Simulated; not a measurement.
# Te2Mo (P-3m1): convergence test of the k-point mesh from a Python script

Aim: a convergence test of the k-point mesh, for Te2Mo (P-3m1), run from a script.

Program: an electronic-structure code through its Python package. Level of theory: DFT r2SCAN, plane waves, PAW. These are calculated values, not measurements.

### Step 1. The structure

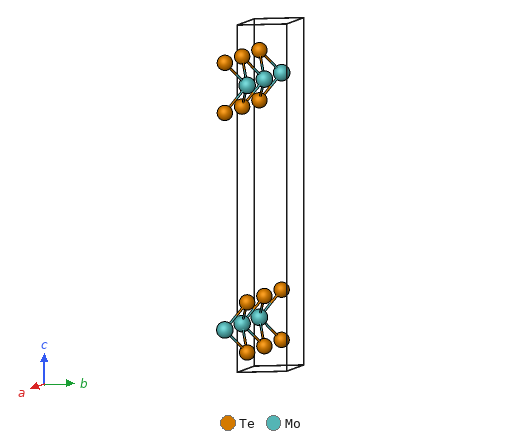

The starting structure, viewed slightly off an axis; tellurium orange, molybdenum teal. 3×1×1 cells are drawn. Atoms on cell faces are repeated.

No structure file is read: the coordinates are typed or built in the script.

### Step 2. The code

kconv.py reads:

```python
"""Convergence of Te2Mo with the k-point mesh."""

import dft as az
import matplotlib.pyplot as plt


def main() -> None:
    lattice = az.Lattice.of(
        (3.56039, 0.0, 0.0),
        (-1.7802, 3.08339, 0.0),
        (0.0, 0.0, 24.81126),
    )
    sites = [
        ("Te", (1 / 3, 2 / 3, 0.07937)),
        ("Te", (2 / 3, 1 / 3, 0.77636)),
        ("Te", (2 / 3, 1 / 3, 0.92063)),
        ("Te", (1 / 3, 2 / 3, 0.22364)),
        ("Mo", (1 / 3, 2 / 3, 0.84846)),
        ("Mo", (2 / 3, 1 / 3, 0.15154)),
    ]
    te2mo = az.Crystal(lattice=lattice)
    for symbol, position in sites:
        te2mo = te2mo.atom(symbol, position)

    calculation = (
        te2mo.calculation()
        .functional("r2SCAN")
        .pseudopotentials("paw")
        .basis(650)
        .occupations("cold", width=0.15)
    )

    rows = []
    for value in [0.8, 0.6, 0.5, 0.4, 0.33]:
        rep = calculation.kpoints(spacing=value).run().report
        rows.append((value, rep["free_energy_ev"] / len(rep["lattice"]["sites"]), rep["n_iterations"], rep["n_kpoints"]))

    print("spacing (1/A)   F/atom (eV)    iterations      k-points")
    for row in rows:
        print(f"{str(row[0]):>12s}  {row[1]:12.5f}  {row[2]:12d}  {row[3]:12d}")

    # the last row is the reference
    for row in rows[:-1]:
        shift = 1000 * (row[1] - rows[-1][1])
        print(f"{row[0]}: {shift:+.2f} meV/atom" + ("  (within 5 meV)" if abs(shift) < 5 else ""))
    plt.figure(figsize=(4.5, 3))
    plt.plot([str(row[0]) for row in rows], [1000 * (row[1] - rows[-1][1]) for row in rows], "o-")
    plt.xlabel("spacing (1/A)")
    plt.ylabel("F - F(last) (meV/atom)")
    plt.tight_layout()
    plt.savefig("kconv.png", dpi=100)


if __name__ == "__main__":
    main()
```

### Step 3. What the engine is handed

The engine receives this input (first run):

```yaml
crystal:
  lattice:
    - [3.56039, 0.0, 0.0]
    - [-1.7802, 3.08339, 0.0]
    - [0.0, 0.0, 24.81126]
  atoms:
    - { symbol: Te, position: [0.3333333333333333, 0.6666666666666666, 0.07937] }
    - { symbol: Te, position: [0.6666666666666666, 0.3333333333333333, 0.77636] }
    - { symbol: Te, position: [0.6666666666666666, 0.3333333333333333, 0.92063] }
    - { symbol: Te, position: [0.3333333333333333, 0.6666666666666666, 0.22364] }
    - { symbol: Mo, position: [0.3333333333333333, 0.6666666666666666, 0.84846] }
    - { symbol: Mo, position: [0.6666666666666666, 0.3333333333333333, 0.15154] }
basis:
  ecutwfc: 650.0
kpoints:
  mp_grid:
    kspacing: 0.8
hamiltonian:
  xc: r2scan
  pseudopotentials:
    kind: paw
scf:
  occupations:
    method: cold
    width: 0.15
```

### Step 4. Running it

The run is started by

```
$ python kconv.py
```

Output:

```text
spacing (1/A)   F/atom (eV)    iterations      k-points
         0.8   -6319.41215            10             3
         0.6   -6319.39061             9             4
         0.5   -6319.37348             8             5
         0.4   -6319.37420             8             7
        0.33   -6319.37463             8             8
0.8: -37.52 meV/atom
0.6: -15.98 meV/atom
0.5: +1.15 meV/atom  (within 5 meV)
0.4: +0.42 meV/atom  (within 5 meV)
```

It took 71 s on 1 thread of Arm Neoverse V2, shared host; peak memory 1.3 GiB.

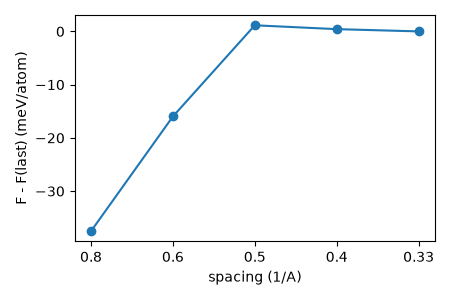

The script's own figure, kconv.png.

### Step 5. What changed from run to run

The engine's inputs for some of the other runs:

Run 3, against run 1:

```diff
@@ -17 +17 @@
-    kspacing: 0.8
+    kspacing: 0.5
```

Run 4, against run 1:

```diff
@@ -17 +17 @@
-    kspacing: 0.8
+    kspacing: 0.4
```

Run 5, against run 1:

```diff
@@ -17 +17 @@
-    kspacing: 0.8
+    kspacing: 0.33
```

### Step 6. What each run gave

From the records of these 5 runs:

```tsv
run	k spacing	energy from run 5 (meV/atom)	SCF cycles	CPU time (s)
1	0.8	-37.52	10	13
2	0.6	-15.98	9	12
3	0.5	1.15	8	13
4	0.4	0.42	8	15
5	0.33	0.00	8	16
```

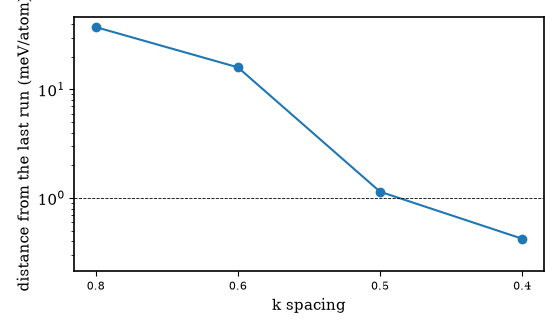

How far each run lies from the last one; the dashed line marks 1 meV/atom.

### Step 7. Summary of results

| quantity | value |
| --- | --- |
| runs compared | 5 |
| last run but one, from the last | +0.42 meV/atom |
| within 5 meV/atom of the last run from | 0.5 |

From a spacing of 0.5 (5×5×1) on it stays within 5 meV an atom of the value at a spacing of 0.33 (7×7×1); the first row (a spacing of 0.8 (3×3×1)) is off by 37.5 meV and the last but one by 0.42 meV. It goes up and down, since the sum over k-points isn't variational. The last run costs about 1.3 times the first. What to keep in mind:
- Spin is left out of this run.
- The cell holds layers, chains or clusters in vacuum, no bulk phase.
- This cell is a computed structure, which may not be the phase found in nature.
- Shifts are counted from the finest mesh, which is itself no proven limit.
